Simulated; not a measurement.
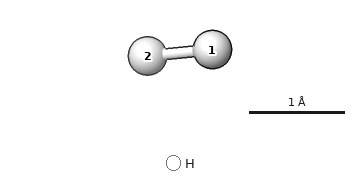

Fig. 1: The input geometry (ball-and-stick view, seen at a tilt; atoms are numbered from 1 in the order of the input).

## Geometry relaxation, with input and output: H2

H2, computed with RKS PBE0-D4/def2-TZVP.

Figures and captions count atoms from 1; the log counts them from 0 in places.

### Input
```yaml
crystal:
  periodic: [false, false, false]
  atoms:
    - {symbol: H, position_ang: [0.438847, -3.186437, -0.829101]}
    - {symbol: H, position_ang: [0.757099, -2.510703, -0.766321]}
basis:
  gaussian: {orbitals: def2-TZVP}
hamiltonian: {xc: pbe0, dispersion: d4}
relax: {f_tol: 0.005, max_steps: 200}
```

Run on 4 threads of Arm Neoverse V1, 23 GiB of memory available, shared host.

Run as:
```bash
dft run in.yaml --threads 4 --pin off --events-out ev --progress --plain --max-ram 9574MiB
```

### The program's output
```
Functional definition: PBE0
  name "PBE0"
  cite "Adamo & Barone, J. Chem. Phys. 110, 6158 (1999) doi:10.1063/1.478522"
  cite "Perdew, Burke & Ernzerhof, Phys. Rev. Lett. 77, 3865 (1996) doi:10.1103/PhysRevLett.77.3865"
  parent pbe
  parameter a = 0.25
  parameter kappa = 0.804
  parameter beta = 0.06672455060314922
  exchange = (1 - a)*pbe_x(kappa = kappa, mu = beta*pi^2/3) + a*exact_x
  correlation = pbe_c(beta = beta)
88 factors; their error is unknown
mean field evaluation 1: about -31.7051 eV, gradient 5.0e0 eV
mean field evaluation 2: about -31.7886 eV, gradient 7.3e-1 eV
mean field evaluation 4: about -31.7884 eV, gradient 5.9e-2 eV
mean field evaluation 8: about -31.7884 eV, gradient 1.7e-5 eV
mean field -31.78843885 eV, -1.1682035809 hartree, gradient 1.7e-5 eV, S^2 0.000000; 0 other end points of the search recorded, 0 dependent functions left out
the calculation of the forces begins
reference -31.78845474 eV, -1.1682041647 hartree; 1, 1 occupied and 11, 11 virtual orbitals, 88 factors
relax step   1: F+E_penalty+E_count = -31.79004661 eV  Δ(F+E_penalty+E_count) = +0.000e0 eV  max|allowed force component| = 1.109e-1 eV/Å  Δτ_max = 0.0000 Å  (15 SCF iters, accepted)
these checks for a lower state are left out or cut short: starts, cluster_reference, orbital_swaps, neighbouring_geometries, increment
88 factors; their error is unknown
mean field evaluation 16: about -31.7887 eV, gradient 8.2e-6 eV
mean field -31.78865266 eV, -1.1682114380 hartree, gradient 8.2e-6 eV, S^2 0.000000; 0 other end points of the search recorded, 0 dependent functions left out
the calculation of the forces begins
reference -31.78866852 eV, -1.1682120210 hartree; 1, 1 occupied and 11, 11 virtual orbitals, 88 factors
relax step   2: F+E_penalty+E_count = -31.79025922 eV  Δ(F+E_penalty+E_count) = -2.126e-4 eV  max|allowed force component| = 2.161e-3 eV/Å  Δτ_max = 0.0017 Å  (18 SCF iters, accepted)
88 factors; their error is unknown
mean field -31.78865266 eV, -1.1682114380 hartree, gradient 8.1e-6 eV, S^2 0.000000; 1 other end points of the search recorded, 0 dependent functions left out
the calculation of the forces begins
reference -31.78866852 eV, -1.1682120210 hartree; 1, 1 occupied and 11, 11 virtual orbitals, 88 factors
Total energy: -31.79027508 eV, -1.1682710610 hartree
Atom 0 at     0.439564    -3.184914    -0.828960 Å, force     0.001018     0.002161     0.000201 eV/Å
Atom 1 at     0.756382    -2.512226    -0.766462 Å, force    -0.001018    -0.002161    -0.000201 eV/Å
Dipole moment:     0.000000     0.000000     0.000000 e Å
```

### Trajectory as extended XYZ (Å, eV, eV/Å), 2 frames, from step=1 to step=2
```
2
Properties=species:S:1:pos:R:3:forces:R:3 step=1 energy=-31.79005
H     0.4388   -3.1864   -0.8291    0.0522   0.1109   0.0103
H     0.7571   -2.5107   -0.7663   -0.0522  -0.1109  -0.0103
2
Properties=species:S:1:pos:R:3:forces:R:3 step=2 energy=-31.79026
H     0.4396   -3.1849   -0.8290    0.0010   0.0022   0.0002
H     0.7564   -2.5122   -0.7665   -0.0010  -0.0022  -0.0002
```

### Results in brief

| quantity | value |
| --- | --- |
| outcome | converged |
| total energy | −31.7903 eV |
| mean-field energy | −31.7887 eV |
| dispersion energy | −0.0016 eV |
| SCF solution under orbital rotations | stable |
| largest force (length of the vector) at the end | 0.002 eV/Å |
| dipole moment | 0.00 D |
| peak memory | 0.53 GiB |

Run time: the PBE0-D4/def2-TZVP relaxation behind this (2 atoms in its input) took 0.15 s (wall time) on 4 threads of Arm Neoverse V1. The machine was shared, and the program was a development build.
